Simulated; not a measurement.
# Work function of Ag(111): what the settings cost and change

How far do cutoff, k-mesh and smearing move the work function of Ag(111)?

Calculated with an electronic-structure code; plane-wave DFT, PBE, built-in PAW.

**What experiment says.**

For Ag (clean (111) face, a compiled value), “Anisotropic work function of elemental crystals” (2019, arxiv:1902.07811) quotes earlier work: work function (clean (111) face, a compiled value) 4.53 eV.

Report form: the programs' logs are mostly left out.

### 1. The structure

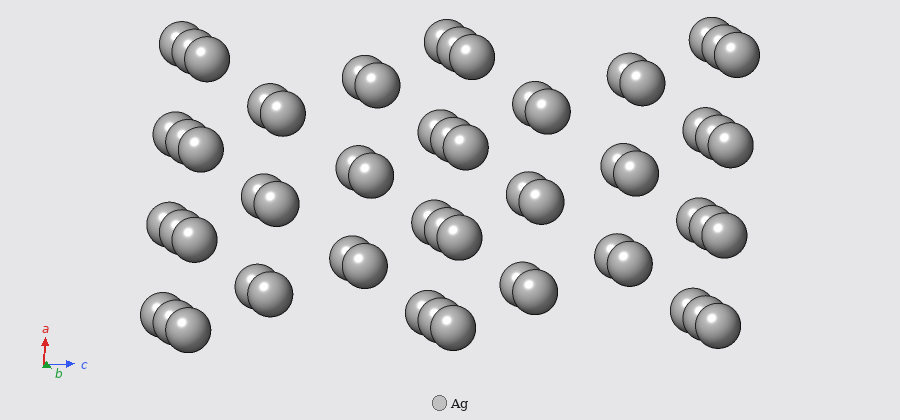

Start, viewed from the side, with the c axis across the page; silver light grey. 3×2×1 cells are drawn. Some periodic images of atoms are drawn too.

The cell holds 7 atoms: 7 Ag. Its edges and angles: a = 2.892 Å, b = 2.892 Å, c = 32.168 Å, α = 90.0°, β = 90.0°, γ = 60.0°. Vacuum lies along c.

### 2. Slab, setting cutoff 200 eV

A work function rests on the faint tail of the density, so the SCF threshold is tight. The cutoff is raised first; then mesh and smearing are varied at the default cutoff.

input.yaml

```yaml
crystal:
  lattice:
    - [2.8920667351, 0.0, 0.0]
    - [1.4460333675, 2.504603262, 0.0]
    - [0.0, 0.0, 32.1681756059]
  atoms:
    - { symbol: Ag, position: [0.0, 0.0, 0.2797796216] }
    - { symbol: Ag, position: [0.3333333333, 0.3333333333, 0.3531864144] }
    - { symbol: Ag, position: [0.6666666667, 0.6666666667, 0.4265932072] }
    - { symbol: Ag, position: [0.0, 0.0, 0.5] }
    - { symbol: Ag, position: [0.3333333333, 0.3333333333, 0.5734067928] }
    - { symbol: Ag, position: [0.6666666667, 0.6666666667, 0.6468135856] }
    - { symbol: Ag, position: [0.0, 0.0, 0.7202203784] }
kpoints:
  mp_grid: { grid: [16, 16, 1] }
hamiltonian:
  xc: pbe
scf:
  occupations: { method: fermi_dirac, width: 0.1 }
  convergence: { dr2_threshold: 1.0e-09 }
efield:
  axis: 3
  dipole_correction: true
  ramp_position: 0.97
  ramp_width: 0.06
basis:
  ecutwfc: "200 eV"
output:
  write_potential: true
  write_density: true
  volumetric_format: npy
  elf: true
```

Started as:

```console
dft run input.yaml --threads 2 --pin off --max-ram 3072MiB --backend cpu --events-out ev --progress --plain --runs-dir out
```

Wall time 15 s (2 threads of Arm Neoverse V2, shared host); peak memory 0.45 GiB.

This step gave:

| Property | Result |
| --- | --- |
| energy at zero smearing | -53059.2160 eV |
| work function, upper face | 4.961 eV |

Running mean over 2.361 Å of the planar mean; the ramp of the sawtooth is left out. Electron's electrostatic potential energy less the Fermi level against z:

| z (Å) | electron's electrostatic potential energy less the Fermi level (eV) |
| --- | --- |
| 5.0 | 4.74 |
| 7.5 | 1.24 |
| 10.0 | -6.19 |
| 12.5 | -6.22 |
| 15.0 | -6.21 |
| 17.5 | -6.21 |
| 20.0 | -6.23 |
| 22.5 | -6.16 |
| 25.0 | 2.95 |
| 27.5 | 4.78 |

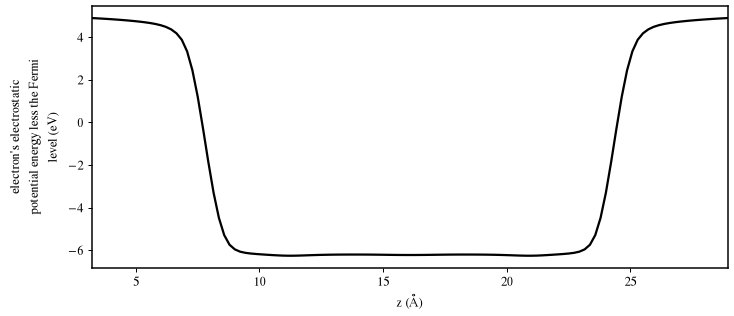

Electron's electrostatic potential energy less the Fermi level, plotted against z.

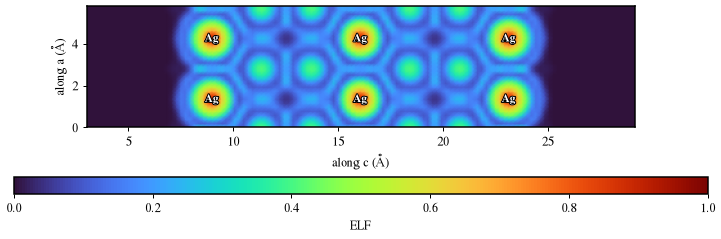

ELF in the ca plane at fractional y = 0.000, with atoms of Ag within 0.2 Å of it. It is the smooth field of the valence electrons, not physical close to the nuclei. The map starts off the cell's origin, so that atoms lie inside it. The far vacuum is left out of the map.

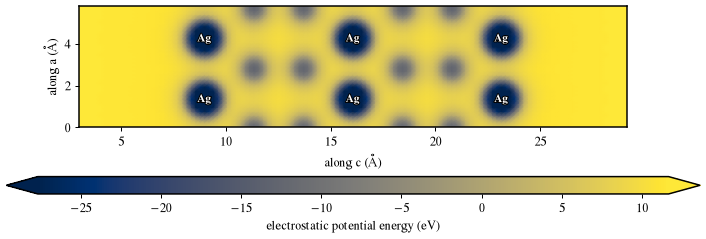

Electrostatic potential energy in the ca plane at fractional y = 0.000, with atoms of Ag within 0.2 Å of it. With pseudopotentials it is smooth inside the atoms' cores, unlike the true potential. The map starts off the cell's origin, so that atoms lie inside it. The far vacuum is left out of the map.

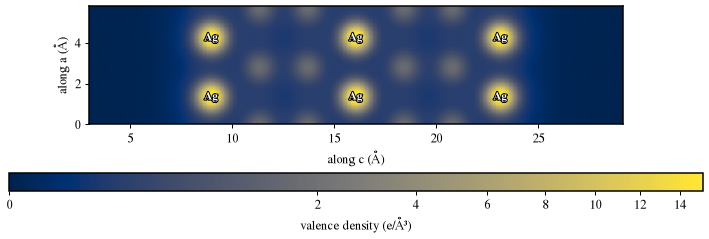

Valence density in the ca plane at fractional y = 0.000, with atoms of Ag within 0.2 Å of it. It is the smooth field of the valence electrons, not physical close to the nuclei. The map starts off the cell's origin, so that atoms lie inside it. The colour scale is stretched toward low values. The far vacuum is left out of the map.

The work function is 4.961 eV. The program marks this work function as in doubt.

### 3. Slab

input.yaml, as its differences from that of step 2:

```diff
@@ -26,3 +26,3 @@
 basis:
-  ecutwfc: "200 eV"
+  ecutwfc: "300 eV"
 output:
@@ -31,2 +31 @@
   volumetric_format: npy
-  elf: true
```

The job ended after 23 s (2 threads; peak memory 0.6 GiB).

The work function is 4.453 eV, -0.508 eV from the run “cutoff 200 eV”, at 1.6 times its CPU time.

### 4. Run

input.yaml, as its differences from that of step 3:

```diff
@@ -26,3 +26,3 @@
 basis:
-  ecutwfc: "300 eV"
+  ecutwfc: "420 eV"
 output:
```

Run time: 32 s. Hardware: 2 threads; peak memory 0.83 GiB.

The work function is 4.450 eV, -0.511 eV from the run “cutoff 200 eV”, at 2.2 times its CPU time.

### 5. Run

input.yaml, as its differences from that of step 4:

```diff
@@ -26,3 +26,3 @@
 basis:
-  ecutwfc: "420 eV"
+  ecutwfc: "600 eV"
 output:
```

Elapsed: 58 s, on 2 threads; peak memory 1.2 GiB; 1.9 min of CPU time.

The work function is 4.450 eV, -0.000 eV from the run “cutoff 420 eV”, at 1.8 times its CPU time.

### 6. Run

input.yaml, as its differences from that of step 5:

```diff
@@ -14,3 +14,3 @@
 kpoints:
-  mp_grid: { grid: [16, 16, 1] }
+  mp_grid: { grid: [3, 3, 1] }
 hamiltonian:
@@ -25,4 +25,2 @@
   ramp_width: 0.06
-basis:
-  ecutwfc: "600 eV"
 output:
```

Wall time 3.8 s (2 threads); peak memory 0.47 GiB.

The work function is 4.624 eV, +0.174 eV from the run “cutoff 420 eV”, at 0.11 times its CPU time.

### 7. Slab

input.yaml, as its differences from that of step 6:

```diff
@@ -14,3 +14,3 @@
 kpoints:
-  mp_grid: { grid: [3, 3, 1] }
+  mp_grid: { grid: [5, 5, 1] }
 hamiltonian:
```

It took 6 s on 2 threads; peak memory 0.49 GiB; 12 s of CPU time.

The work function is 4.684 eV, +0.234 eV from the run “cutoff 420 eV”, at 0.18 times its CPU time.

### 8. Run

input.yaml, as its differences from that of step 7:

```diff
@@ -14,3 +14,3 @@
 kpoints:
-  mp_grid: { grid: [5, 5, 1] }
+  mp_grid: { grid: [11, 11, 1] }
 hamiltonian:
```

Run time: 19 s. Hardware: 2 threads; peak memory 0.63 GiB.

The work function is 4.470 eV, +0.020 eV from the run “cutoff 420 eV”, at 0.58 times its CPU time.

### 9. Slab

input.yaml, as its differences from that of step 8:

```diff
@@ -14,3 +14,3 @@
 kpoints:
-  mp_grid: { grid: [11, 11, 1] }
+  mp_grid: { grid: [24, 24, 1] }
 hamiltonian:
```

The job ended after 71 s (2 threads; peak memory 1.3 GiB; 2.4 min of CPU time).

The work function is 4.441 eV, -0.010 eV from the run “cutoff 420 eV”, at 2.2 times its CPU time.

### 10. Run

input.yaml, as its differences from that of step 9:

```diff
@@ -14,3 +14,3 @@
 kpoints:
-  mp_grid: { grid: [24, 24, 1] }
+  mp_grid: { grid: [16, 16, 1] }
 hamiltonian:
@@ -18,3 +18,3 @@
 scf:
-  occupations: { method: fermi_dirac, width: 0.1 }
+  occupations: { method: gaussian, width: 0.05 }
   convergence: { dr2_threshold: 1.0e-09 }
```

Elapsed: 37 s, on 2 threads; peak memory 0.83 GiB.

The work function is 4.455 eV, +0.004 eV from the run “cutoff 420 eV”, at 1.1 times its CPU time.

### 11. Slab

input.yaml, as its differences from that of step 10:

```diff
@@ -18,3 +18,3 @@
 scf:
-  occupations: { method: gaussian, width: 0.05 }
+  occupations: { method: methfessel_paxton, width: 0.2 }
   convergence: { dr2_threshold: 1.0e-09 }
```

Elapsed: 34 s, on 2 threads; peak memory 0.83 GiB; 68 s of CPU time.

The work function is 4.441 eV, -0.009 eV from the run “cutoff 420 eV”, at 1.1 times its CPU time.

### 12. Run

input.yaml, as its differences from that of step 11:

```diff
@@ -18,3 +18,3 @@
 scf:
-  occupations: { method: methfessel_paxton, width: 0.2 }
+  occupations: { method: fermi_dirac, width: 0.3 }
   convergence: { dr2_threshold: 1.0e-09 }
```

It took 41 s on 2 threads; peak memory 0.9 GiB; 81 s of CPU time.

The work function is 4.515 eV, +0.064 eV from the run “cutoff 420 eV”, at 1.3 times its CPU time.

### 13. Run

input.yaml, as its differences from that of step 12:

```diff
@@ -18,3 +18,3 @@
 scf:
-  occupations: { method: fermi_dirac, width: 0.3 }
+  occupations: { method: cold, width: 0.1 }
   convergence: { dr2_threshold: 1.0e-09 }
```

Run time: 34 s. Hardware: 2 threads; peak memory 0.83 GiB; 68 s of CPU time.

The work function is 4.449 eV, -0.002 eV from the run “cutoff 420 eV”, at 1.1 times its CPU time.

### 14. Side by side

Times are for 2 threads of Arm Neoverse V2, shared host. The series side by side:

| no. | setting | work function, upper face (eV) | time | memory (GiB) |
| --- | --- | --- | --- | --- |
| 1 | cutoff 200 eV | 4.961 | 15 s | 0.45 |
| 2 | cutoff 300 eV | 4.453 | 23 s | 0.6 |
| 3 | cutoff 420 eV | 4.450 | 32 s | 0.83 |
| 4 | cutoff 600 eV | 4.450 | 58 s | 1.2 |
| 5 | mesh 3x3 | 4.624 | 3.8 s | 0.47 |
| 6 | mesh 5x5 | 4.684 | 6 s | 0.49 |
| 7 | mesh 11x11 | 4.470 | 19 s | 0.63 |
| 8 | mesh 24x24 | 4.441 | 71 s | 1.3 |
| 9 | Gaussian smearing 0.05 eV | 4.455 | 37 s | 0.83 |
| 10 | methfessel_paxton smearing 0.2 eV | 4.441 | 34 s | 0.83 |
| 11 | fermi_dirac smearing 0.3 eV | 4.515 | 41 s | 0.9 |
| 12 | cold smearing 0.1 eV | 4.449 | 34 s | 0.83 |

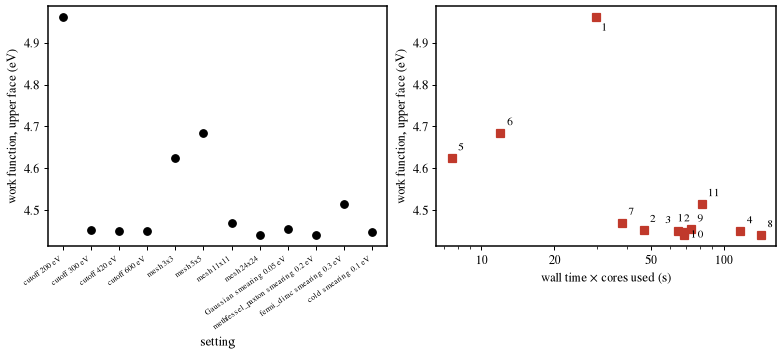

The series as plots; the last panel sets the first result against cost, with the runs numbered as in the table.

### 15. A changed input

An input spoilt on purpose, to show how the run answers: it repeats the earlier run “cutoff 200 eV” with crystal.lattice to [[5.46521399, 0.0, 0.0], [2.732607, 4.73301415, 0.0], [0.0, 0.0, 60.78904103]], and scf.max_iter set to 60; its output block differs too.

The cell differs from the one that the last finished run ended in (a 2.892 → 5.465 Å, b 2.892 → 5.465 Å, c 32.168 → 60.789 Å).

input.yaml, the sections that differ from step 13:

```yaml
crystal:
  lattice:
    - [5.46521399, 0.0, 0.0]
    - [2.732607, 4.73301415, 0.0]
    - [0.0, 0.0, 60.78904103]
  atoms:
    - { symbol: Ag, position: [0.0, 0.0, 0.2797796216] }
    - { symbol: Ag, position: [0.3333333333, 0.3333333333, 0.3531864144] }
    - { symbol: Ag, position: [0.6666666667, 0.6666666667, 0.4265932072] }
    - { symbol: Ag, position: [0.0, 0.0, 0.5] }
    - { symbol: Ag, position: [0.3333333333, 0.3333333333, 0.5734067928] }
    - { symbol: Ag, position: [0.6666666667, 0.6666666667, 0.6468135856] }
    - { symbol: Ag, position: [0.0, 0.0, 0.7202203784] }
scf:
  occupations: { method: fermi_dirac, width: 0.1 }
  convergence: { dr2_threshold: 1.0e-09 }
  max_iter: 60
basis:
  ecutwfc: "200 eV"
# kpoints, hamiltonian, efield, output: as in step 13
```

Elapsed: 98 s, on 2 threads; peak memory 1.6 GiB; 3.2 min of CPU time.

| quantity | this run | earlier run | difference |
| --- | --- | --- | --- |
| work function, upper face (eV) | 4.632 | 4.961 | -0.33 |

It moves by -0.329 eV.

The fault (a lattice typed in bohr) shows in the results, which are not taken further.

### 16. Summary of results

```
work function, cutoff 200 eV : 4.961 eV
work function, cutoff 420 eV : 4.450 eV
work function, cutoff 600 eV : 4.450 eV
work function, mesh 24x24    : 4.441 eV
```

In words: The run at the highest cutoff gives 4.45 eV, and the settings tried spread the value from 4.44 to 4.96 eV. Against 600 eV, a cutoff of 200 eV is off by +0.511 eV. Against 600 eV, a cutoff of 420 eV is off by +0.000 eV. Against the finest mesh, 24 points along a, the coarser ones are off by +0.18 (3), +0.24 (5) and +0.03 (11) eV. The smearing schemes and widths spread it over 0.07 eV. The program marks the value as in doubt in “cutoff 200 eV”. The ladder's slabs use the tabulated experimental lattice constant (two decimals; a low-temperature value for the alkali metals). In 1 run of the series (cutoff 200 eV) the program warns that electrons reach the sawtooth's ramp, which makes dipole and work function less sure.

Computed beside measured:

| quantity | measured | cutoff 600 eV |
| --- | --- | --- |
| work function (clean (111) face, a compiled value) (eV) | 4.53 | 4.45 (-0.08 eV) |

Measured values from arxiv:1902.07811 (2019).

How well it matches: The work function is off by -0.08 eV: good agreement. The grades are ours: good and fair within 3 and 7 % for the work function. No cell relaxation is part of this session.

[Logs are printed without paths, hosts, clocks, repeated set-up lines and the standing remarks that a program may print on its own settings, such as how far it seeks lower states.]

[Hosts, paths, dates, database ids (printed as entryN), source tags and the programs' standing remarks are cut or masked in the printed files.]

[Maps of the electrostatic potential energy from the program leave out the sawtooth potential of an applied field or a dipole correction, so their vacuum need not be flat; planar profiles and work functions include it.]
